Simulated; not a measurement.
# CH₄AlFGe: single points with varied inputs

Aim: run CH₄AlFGe under a spread of inputs, and see what each costs and gives.

Computed with an electronic-structure code, Gaussian basis. Level: the settings change from run to run.

### Step 1. The geometry

The geometry comes from an earlier relaxation with PBE0-D4 in a triple-zeta def2 set; it is a stationary point, not always the lowest conformer.

SMILES `[F][Al]1[CH2][GeH2]1`, 8 atoms, charge 0, spin multiplicity 1.

Atoms are counted from 1 here; the program's logs count them from 0.

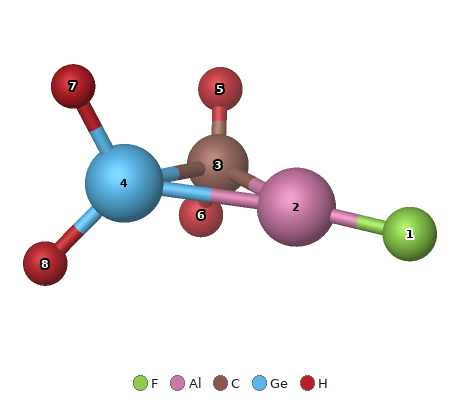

The structure; fluorine green, aluminium pink, carbon brown, germanium blue, hydrogen red; atoms are numbered from 1 in the order of the file.

### Step 2. BHLYP/def2-TZVP

Options: charge +1, multiplicity 2, density fitting with def2-universal-jkfit.

Contents of in.yaml:

```yaml
crystal:
  periodic: [false, false, false]
  atoms:
    - {symbol: F, position_ang: [-1.359629, 1.039974, 2.596838]}
    - {symbol: Al, position_ang: [-0.708551, 0.446794, 1.209366]}
    - {symbol: C, position_ang: [0.871550, 0.436478, 0.127502]}
    - {symbol: Ge, position_ang: [-0.557987, -0.745714, -0.811216]}
    - {symbol: H, position_ang: [1.172079, 1.305962, -0.460516]}
    - {symbol: H, position_ang: [1.763142, -0.118291, 0.426889]}
    - {symbol: H, position_ang: [-0.964654, -0.206751, -2.194189]}
    - {symbol: H, position_ang: [-0.123849, -2.215453, -0.950574]}
basis:
  gaussian: {orbitals: def2-TZVP, fitting: {mean_field: def2-universal-jkfit}}
total_charge: 1
magnetization: {spin_polarized: true, initial_magnetization: 1}
hamiltonian: {xc: {name: BHLYP}}
output: {forces: true}
```

On the command line:

```console
> dft run in.yaml --threads 2 --pin off --events-out ev --progress --plain --max-ram 4352MiB
```

The log of the run:

```text
Functional definition: BHLYP
  name "BHLYP"
  cite "Becke, J. Chem. Phys. 98, 1372 (1993) doi:10.1063/1.464304"
  cite "Becke, Phys. Rev. A 38, 3098 (1988) doi:10.1103/PhysRevA.38.3098"
  cite "Lee, Yang & Parr, Phys. Rev. B 37, 785 (1988) doi:10.1103/PhysRevB.37.785"
  parameter a = 0.5
  exchange = (1 - a)*b88_x + a*exact_x
  correlation = lyp_c
618 factors; integrals over basis functions are off by at most 1.6e0 eV
mean field evaluation 1: about -66911.9338 eV, gradient 6.2e1 eV
mean field evaluation 2: about -66894.4019 eV, gradient 8.8e1 eV
mean field evaluation 4: about -66925.9218 eV, gradient 5.6e0 eV
mean field evaluation 8: about -66926.0849 eV, gradient 2.1e-1 eV
mean field evaluation 16: about -66926.0926 eV, gradient 1.2e-3 eV
mean field -66926.09262797 eV, -2459.4885399432 hartree, gradient 2.1e-5 eV, S^2 0.755708; 2 other end points of the search recorded, 0 dependent functions left out
the calculation of the forces begins
reference -66926.09280363 eV, -2459.4885463985 hartree; 32, 31 occupied and 139, 140 virtual orbitals, 618 factors
Total energy: -66926.09280363 eV, -2459.4885463985 hartree
Atom 0 at    -1.359629     1.039974     2.596838 Å, force     0.276897    -0.739987    -1.368506 eV/Å
Atom 1 at    -0.708551     0.446794     1.209366 Å, force     0.342736     2.286679     3.430006 eV/Å
Atom 2 at     0.871550     0.436478     0.127502 Å, force    -0.543011    -0.467388    -0.354624 eV/Å
Atom 3 at    -0.557987    -0.745714    -0.811216 Å, force     2.267208    -0.916392    -3.015942 eV/Å
Atom 4 at     1.172079     1.305962    -0.460516 Å, force    -0.750707    -0.064786     0.087402 eV/Å
Atom 5 at     1.763142    -0.118291     0.426889 Å, force    -0.644671    -0.307741     0.236493 eV/Å
Atom 6 at    -0.964654    -0.206751    -2.194189 Å, force    -0.461228     0.072944     0.512266 eV/Å
Atom 7 at    -0.123849    -2.215453    -0.950574 Å, force    -0.487225     0.136671     0.472905 eV/Å
Dipole moment:     0.116612    -0.152459    -0.318789 e Å
```

It took 5.5 s on 2 threads of INTEL XEON PLATINUM 8581C at 2.30GHz, shared host; peak memory 0.4 GiB.

Largest force 4.137 eV/Å, ⟨S²⟩ 0.756.

### Step 3. rPW86-PBE/STO-3G

Set apart from the defaults: high accuracy, the search for lower states set to off.

in.yaml, as its differences from that of step 2:

```diff
@@ -12,6 +12,6 @@
 basis:
-  gaussian: {orbitals: def2-TZVP, fitting: {mean_field: def2-universal-jkfit}}
-total_charge: 1
-magnetization: {spin_polarized: true, initial_magnetization: 1}
-hamiltonian: {xc: {name: BHLYP}}
+  gaussian: {orbitals: STO-3G}
+hamiltonian: {xc: {name: rPW86-PBE}}
+accuracy: high
+scf: {lower_state_search: off}
 output: {forces: true}
```

The command is unchanged.

The log of the run:

```text
Functional definition: rPW86-PBE
  name "rPW86-PBE"
  cite "Murray, Lee & Langreth, J. Chem. Theory Comput. 5, 2754 (2009) doi:10.1021/ct900365q"
  cite "Perdew, Burke & Ernzerhof, Phys. Rev. Lett. 77, 3865 (1996) doi:10.1103/PhysRevLett.77.3865"
  parent pbe
  exchange = rpw86_x
  correlation = pbe_c
these checks for a lower state are left out or cut short: stability, starts, cluster_reference, orbital_swaps, neighbouring_geometries, increment
730 factors; integrals over basis functions are off by at most 3.3e-8 eV
mean field evaluation 1: about -65932.3074 eV, gradient 4.3e2 eV
mean field evaluation 2: about -65746.9492 eV, gradient 2.0e2 eV
mean field evaluation 4: about -65949.6464 eV, gradient 1.0e2 eV
mean field evaluation 8: about -66179.4195 eV, gradient 3.8e1 eV
mean field evaluation 16: about -66184.2384 eV, gradient 8.8e-3 eV
mean field -66184.23843584 eV, -2432.2259012291 hartree, gradient 1.2e-8 eV, S^2 0.000000; 0 other end points of the search recorded, 0 dependent functions left out
the calculation of the forces begins
reference -66184.23844508 eV, -2432.2259015687 hartree; 32, 32 occupied and 9, 9 virtual orbitals, 730 factors
Total energy: -66184.23844508 eV, -2432.2259015687 hartree
Atom 0 at    -1.359629     1.039974     2.596838 Å, force    -0.105469    -0.019577     0.041588 eV/Å
Atom 1 at    -0.708551     0.446794     1.209366 Å, force     0.555369    -1.017282    -2.026731 eV/Å
Atom 2 at     0.871550     0.436478     0.127502 Å, force    -1.256536    -0.753104    -0.344637 eV/Å
Atom 3 at    -0.557987    -0.745714    -0.811216 Å, force    -0.104742     0.100022     0.222165 eV/Å
Atom 4 at     1.172079     1.305962    -0.460516 Å, force     0.167646     0.442104    -0.187437 eV/Å
Atom 5 at     1.763142    -0.118291     0.426889 Å, force     0.430498    -0.182150     0.195936 eV/Å
Atom 6 at    -0.964654    -0.206751    -2.194189 Å, force     0.860239    -0.969283     2.092558 eV/Å
Atom 7 at    -0.123849    -2.215453    -0.950574 Å, force    -0.547006     2.399271     0.006560 eV/Å
Dipole moment:    -0.204352     0.168888     0.411690 e Å
Checks for a lower state left out: stability, starts, cluster_reference, orbital_swaps, neighbouring_geometries, increment
```

It took 2.4 s on 2 threads of INTEL XEON PLATINUM 8581C at 2.30GHz, shared host.

Largest force 2.461 eV/Å, dipole 2.35 D.

### Step 4. r2SCANh/STO-3G

Set apart from the defaults: multiplicity 3, density fitting with cc-pVTZ-jkfit, D4 dispersion.

in.yaml, as its differences from that of step 3:

```diff
@@ -12,6 +12,4 @@
 basis:
-  gaussian: {orbitals: STO-3G}
-hamiltonian: {xc: {name: rPW86-PBE}}
-accuracy: high
-scf: {lower_state_search: off}
-output: {forces: true}
+  gaussian: {orbitals: STO-3G, fitting: {mean_field: cc-pVTZ-jkfit}}
+magnetization: {spin_polarized: true, initial_magnetization: 2}
+hamiltonian: {xc: {name: r2SCANh}, dispersion: d4}
```

The command is unchanged.

The log of the run:

```text
Functional definition: r2SCANh
  name "r2SCANh"
  cite "Bursch, Neugebauer, Ehlert & Grimme, J. Chem. Phys. 156, 134105 (2022) doi:10.1063/5.0086040"
  cite "Furness, Kaplan, Ning, Perdew & Sun, J. Phys. Chem. Lett. 11, 8208 (2020) doi:10.1021/acs.jpclett.0c02405"
  cite "Furness, Kaplan, Ning, Perdew & Sun, J. Phys. Chem. Lett. 11, 9248 (2020) doi:10.1021/acs.jpclett.0c03077"
  parent r2scan
  parameter a = 0.1
  parameter k0 = 0.174
  parameter k1 = 0.065
  parameter a1 = 4.9479
  exchange = (1 - a)*r2scan_x(k0 = k0, k1 = k1, a1 = a1) + a*exact_x
  correlation = r2scan_c
606 factors; integrals over basis functions are off by at most 1.8e-2 eV
mean field evaluation 1: about -66120.0588 eV, gradient 6.3e1 eV
mean field evaluation 2: about -66042.5239 eV, gradient 1.3e2 eV
mean field evaluation 4: about -66127.2988 eV, gradient 5.4e1 eV
mean field evaluation 8: about -66146.5455 eV, gradient 5.7e-1 eV
mean field evaluation 16: about -66146.5427 eV, gradient 2.3e-3 eV
mean field evaluation 32: about -66145.8319 eV, gradient 5.7e-1 eV
mean field -66146.54273924 eV, -2430.8406099300 hartree, gradient 1.6e-5 eV, S^2 2.006000; 5 other end points of the search recorded, 0 dependent functions left out
reference -66146.54274499 eV, -2430.8406101413 hartree; 33, 31 occupied and 8, 10 virtual orbitals, 606 factors
Total energy: -66146.58040562 eV, -2430.8419941439 hartree
```

Wall time 2.1 s (2 threads of INTEL XEON PLATINUM 8581C at 2.30GHz, shared host).

⟨S²⟩ 2.006.

### Step 5. wB97X-V/pcseg-2

Set apart from the defaults: charge +1, multiplicity 2, a grid of angular degree 47, the search for lower states set to full.

in.yaml, as its differences from that of step 4:

```diff
@@ -12,4 +12,7 @@
 basis:
-  gaussian: {orbitals: STO-3G, fitting: {mean_field: cc-pVTZ-jkfit}}
-magnetization: {spin_polarized: true, initial_magnetization: 2}
-hamiltonian: {xc: {name: r2SCANh}, dispersion: d4}
+  gaussian: {orbitals: pcseg-2, final_grid: {core_spheres: 20, valence_spheres: 16, degree: 47}}
+total_charge: 1
+magnetization: {spin_polarized: true, initial_magnetization: 1}
+hamiltonian: {xc: {name: wB97X-V}}
+scf: {lower_state_search: full}
+output: {forces: true}
```

The command is unchanged.

The log of the run:

```text
Functional definition: wB97X-V
  name "wB97X-V"
  cite "Mardirossian & Head-Gordon, Phys. Chem. Chem. Phys. 16, 9904 (2014) doi:10.1039/C3CP54374A"
  cite "Becke, J. Chem. Phys. 107, 8554 (1997) doi:10.1063/1.475007"
  cite "Vydrov & Van Voorhis, J. Chem. Phys. 133, 244103 (2010) doi:10.1063/1.3521275"
  parameter omega = 0.3/bohr
  parameter cx = 0.167
  parameter cx1 = 0.603
  parameter cx2 = 1.194
  parameter css0 = 0.556
  parameter css1 = -0.257
  parameter cos0 = 1.219
  parameter cos1 = -1.850
  parameter b = 6.0
  parameter c = 0.01
  exchange = spin_sum(e_x_unif_sr(omega)*poly(b97_u_x, 1 - cx, cx1, cx2)) + cx*exact_x_sr(omega) + exact_x_lr(omega)
  correlation = spin_sum(e_c_pw_same_spin*poly(b97_u_same, css0, css1))
      + integral(e_c_pw_opposite_spin*poly(b97_u_opposite, cos0, cos1)) + vv10(b, c)
1161 factors; their error is unknown
266 factors; integrals over basis functions are off by at most 9.5e-6 eV
mean field evaluation 1: about -66908.2777 eV, gradient 6.0e1 eV
mean field evaluation 2: about -66901.0897 eV, gradient 7.7e1 eV
mean field evaluation 4: about -66921.5632 eV, gradient 4.4e0 eV
mean field evaluation 8: about -66921.6767 eV, gradient 2.8e-1 eV
mean field evaluation 16: about -66921.8460 eV, gradient 4.0e-3 eV
mean field evaluation 32: about -66877.1227 eV, gradient 8.0e1 eV
mean field evaluation 64: about -66921.3275 eV, gradient 4.4e0 eV
mean field evaluation 96: about -66921.6877 eV, gradient 1.4e-1 eV
mean field -66921.84600477 eV, -2459.3324794188 hartree, gradient 5.7e-5 eV, S^2 0.754056; 5 other end points of the search recorded, 0 dependent functions left out
the calculation of the forces begins
reference -66921.84600246 eV, -2459.3324793340 hartree; 32, 31 occupied and 161, 162 virtual orbitals, 1161 factors
Total energy: -66921.84600246 eV, -2459.3324793340 hartree
Atom 0 at    -1.359629     1.039974     2.596838 Å, force     0.102795    -0.574519    -0.986660 eV/Å
Atom 1 at    -0.708551     0.446794     1.209366 Å, force     0.400131     2.071055     3.046471 eV/Å
Atom 2 at     0.871550     0.436478     0.127502 Å, force    -0.807063    -0.618688    -0.423532 eV/Å
Atom 3 at    -0.557987    -0.745714    -0.811216 Å, force     2.240372    -0.819716    -2.841871 eV/Å
Atom 4 at     1.172079     1.305962    -0.460516 Å, force    -0.648210     0.172289    -0.059604 eV/Å
Atom 5 at     1.763142    -0.118291     0.426889 Å, force    -0.390013    -0.437699     0.318040 eV/Å
Atom 6 at    -0.964654    -0.206751    -2.194189 Å, force    -0.446810     0.097606     0.477244 eV/Å
Atom 7 at    -0.123849    -2.215453    -0.950574 Å, force    -0.451203     0.109671     0.469912 eV/Å
Dipole moment:     0.115034    -0.148035    -0.310666 e Å
```

It took 29 s on 2 threads of INTEL XEON PLATINUM 8581C at 2.30GHz, shared host; peak memory 0.85 GiB.

Largest force 3.710 eV/Å, ⟨S²⟩ 0.754.

### Step 6. BLYP/def2-TZVPD

This run has multiplicity 3, restricted open-shell orbitals, D4 dispersion, high accuracy, the search for lower states set to full.

in.yaml, as its differences from that of step 5:

```diff
@@ -12,7 +12,6 @@
 basis:
-  gaussian: {orbitals: pcseg-2, final_grid: {core_spheres: 20, valence_spheres: 16, degree: 47}}
-total_charge: 1
-magnetization: {spin_polarized: true, initial_magnetization: 1}
-hamiltonian: {xc: {name: wB97X-V}}
+  gaussian: {orbitals: def2-TZVPD}
+magnetization: {spin_polarized: false, initial_magnetization: 2}
+hamiltonian: {xc: {name: BLYP}, dispersion: d4}
+accuracy: high
 scf: {lower_state_search: full}
-output: {forces: true}
```

Same command.

The log of the run:

```text
Functional definition: BLYP
  name "BLYP"
  cite "Becke, Phys. Rev. A 38, 3098 (1988) doi:10.1103/PhysRevA.38.3098"
  cite "Lee, Yang & Parr, Phys. Rev. B 37, 785 (1988) doi:10.1103/PhysRevB.37.785"
  parameter beta = 0.0042
  parameter a = 0.04918
  parameter b = 0.132
  parameter c = 0.2533
  parameter d = 0.349
  exchange = b88_x(beta = beta)
  correlation = lyp_c(a = a, b = b, c = c, d = d)
3360 factors; integrals over basis functions are off by at most 4.4e-9 eV
mean field evaluation 1: about -66918.1555 eV, gradient 8.8e1 eV
mean field evaluation 2: about -66918.1518 eV, gradient 8.8e1 eV
mean field evaluation 4: about -66929.9787 eV, gradient 4.3e1 eV
mean field evaluation 8: about -66934.7170 eV, gradient 2.2e0 eV
mean field evaluation 16: about -66934.7350 eV, gradient 1.7e-2 eV
mean field evaluation 32: about -66934.7082 eV, gradient 2.0e0 eV
mean field evaluation 64: about -66912.3475 eV, gradient 4.5e1 eV
mean field evaluation 96: about -66792.5665 eV, gradient 2.2e2 eV
mean field evaluation 128: about -66823.3380 eV, gradient 2.2e2 eV
mean field evaluation 160: about -66812.4720 eV, gradient 3.2e2 eV
mean field evaluation 192: about -66934.6932 eV, gradient 3.1e0 eV
mean field evaluation 224: about -66934.4540 eV, gradient 7.0e0 eV
mean field -66934.73498250 eV, -2459.8061406138 hartree, gradient 2.7e-8 eV, S^2 2.000000; 12 other end points of the search recorded, 0 dependent functions left out
reference -66934.73504022 eV, -2459.8061427352 hartree; 33, 31 occupied and 177, 179 virtual orbitals, 3360 factors
Total energy: -66935.06417261 eV, -2459.8182381275 hartree
```

Wall time 40 s (2 threads of INTEL XEON PLATINUM 8581C at 2.30GHz, shared host); peak memory 1.2 GiB.

### Step 7. r2SCAN50/aug-cc-pVTZ

Set apart from the defaults: high accuracy.

in.yaml, as its differences from that of step 6:

```diff
@@ -12,6 +12,5 @@
 basis:
-  gaussian: {orbitals: def2-TZVPD}
-magnetization: {spin_polarized: false, initial_magnetization: 2}
-hamiltonian: {xc: {name: BLYP}, dispersion: d4}
+  gaussian: {orbitals: aug-cc-pVTZ}
+hamiltonian: {xc: {name: r2SCAN50}}
 accuracy: high
-scf: {lower_state_search: full}
+output: {forces: true}
```

The command is unchanged.

The log of the run:

```text
Functional definition: r2SCAN50
  name "r2SCAN50"
  cite "Bursch, Neugebauer, Ehlert & Grimme, J. Chem. Phys. 156, 134105 (2022) doi:10.1063/5.0086040"
  cite "Furness, Kaplan, Ning, Perdew & Sun, J. Phys. Chem. Lett. 11, 8208 (2020) doi:10.1021/acs.jpclett.0c02405"
  cite "Furness, Kaplan, Ning, Perdew & Sun, J. Phys. Chem. Lett. 11, 9248 (2020) doi:10.1021/acs.jpclett.0c03077"
  parent r2scan
  parameter a = 0.5
  parameter k0 = 0.174
  parameter k1 = 0.065
  parameter a1 = 4.9479
  exchange = (1 - a)*r2scan_x(k0 = k0, k1 = k1, a1 = a1) + a*exact_x
  correlation = r2scan_c
4345 factors; integrals over basis functions are off by at most 4.6e-9 eV
mean field evaluation 1: about -66925.1861 eV, gradient 6.0e1 eV
mean field evaluation 2: about -66923.0299 eV, gradient 6.5e1 eV
mean field evaluation 4: about -66932.8391 eV, gradient 1.5e0 eV
mean field evaluation 8: about -66932.9273 eV, gradient 1.5e-1 eV
mean field evaluation 16: about -66932.9274 eV, gradient 6.8e-5 eV
mean field -66932.92740368 eV, -2459.7397133174 hartree, gradient 3.1e-8 eV, S^2 0.000000; 0 other end points of the search recorded, 0 dependent functions left out
the calculation of the forces begins
reference -66932.92740519 eV, -2459.7397133731 hartree; 32, 32 occupied and 261, 261 virtual orbitals, 4345 factors
Total energy: -66932.92740519 eV, -2459.7397133731 hartree
Atom 0 at    -1.359629     1.039974     2.596838 Å, force     0.139518    -0.132057    -0.302496 eV/Å
Atom 1 at    -0.708551     0.446794     1.209366 Å, force    -0.003546     0.068700     0.101508 eV/Å
Atom 2 at     0.871550     0.436478     0.127502 Å, force     0.081991    -0.030107    -0.095856 eV/Å
Atom 3 at    -0.557987    -0.745714    -0.811216 Å, force     0.185190     0.038229    -0.066790 eV/Å
Atom 4 at     1.172079     1.305962    -0.460516 Å, force    -0.108472    -0.259397     0.168789 eV/Å
Atom 5 at     1.763142    -0.118291     0.426889 Å, force    -0.276210     0.149194    -0.088190 eV/Å
Atom 6 at    -0.964654    -0.206751    -2.194189 Å, force     0.061514    -0.089045     0.248608 eV/Å
Atom 7 at    -0.123849    -2.215453    -0.950574 Å, force    -0.079985     0.254482     0.034427 eV/Å
Dipole moment:     0.127555    -0.021843    -0.117929 e Å
```

Wall time 44 s (2 threads of INTEL XEON PLATINUM 8581C at 2.30GHz, shared host); peak memory 2.6 GiB.

Largest force 0.358 eV/Å, dipole 0.84 D.

### Step 8. CCSD(T)/6-31G*

in.yaml, as its differences from that of step 7:

```diff
@@ -12,5 +12,4 @@
 basis:
-  gaussian: {orbitals: aug-cc-pVTZ}
-hamiltonian: {xc: {name: r2SCAN50}}
-accuracy: high
-output: {forces: true}
+  gaussian: {orbitals: "6-31G*"}
+hamiltonian: {xc: {name: HF}}
+correlation: {method: ccsd_t}
```

The command is unchanged.

The log of the run:

```text
Functional definition: HF
  name "HF"
  cite "Fock, Z. Phys. 61, 126 (1930) doi:10.1007/BF01340294"
  parent pbe
  exchange = exact_x
  correlation = 0
870 factors; integrals over basis functions are off by at most 5.4e-4 eV
mean field evaluation 1: about -66845.0833 eV, gradient 3.6e1 eV
mean field evaluation 2: about -66845.1172 eV, gradient 3.6e1 eV
mean field evaluation 4: about -66848.2518 eV, gradient 2.7e0 eV
mean field evaluation 8: about -66848.2996 eV, gradient 1.0e-3 eV
mean field evaluation 16: about -66848.2529 eV, gradient 2.6e-1 eV
mean field -66848.29956189 eV, -2456.6296974944 hartree, gradient 3.7e-6 eV, S^2 0.000000; 0 other end points of the search recorded, 0 dependent functions left out
16 core orbitals not correlated: weight in the atoms' cores, before any rotation towards them, 1.000 or more for the frozen orbitals, at most 0.000 for the correlated occupied ones
reference -66848.29956189 eV, -2456.6296974944 hartree; 16, 16 occupied and 60, 60 virtual orbitals, 870 factors
second order -16.71874559 eV of doubles, -0.00000000 eV of singles
cycle   1  -16.53453682 eV  change    1.8e-1 eV  update   1.1e-1
cycle   2  -17.06914325 eV  change   -5.3e-1 eV  update   3.6e-2
cycle   3  -17.18255431 eV  change   -1.1e-1 eV  update   1.9e-2
cycle   4  -17.17265105 eV  change    9.9e-3 eV  update   4.4e-3
cycle   5  -17.17209683 eV  change    5.5e-4 eV  update   2.0e-3
cycle   6  -17.17237609 eV  change   -2.8e-4 eV  update   6.7e-4
cycle   7  -17.17212019 eV  change    2.6e-4 eV  update   2.8e-4
cycle   8  -17.17212122 eV  change   -1.0e-6 eV  update   1.2e-4
cycle   9  -17.17216384 eV  change   -4.3e-5 eV  update   5.4e-5
cycle  10  -17.17216521 eV  change   -1.4e-6 eV  update   2.0e-5
perturbative correction -0.45277940 eV, -0.0166393359 hartree
Total energy: -66865.92450649 eV, -2457.2774022622 hartree
```

Wall time 2.9 s (2 threads of INTEL XEON PLATINUM 8581C at 2.30GHz, shared host).

T1 0.014.

(Continued in part 2 of 2.)

Hardware for the timed runs behind this: 2 threads of Intel Xeon Platinum 8581C. The machines were shared with other jobs. The program was a development build.
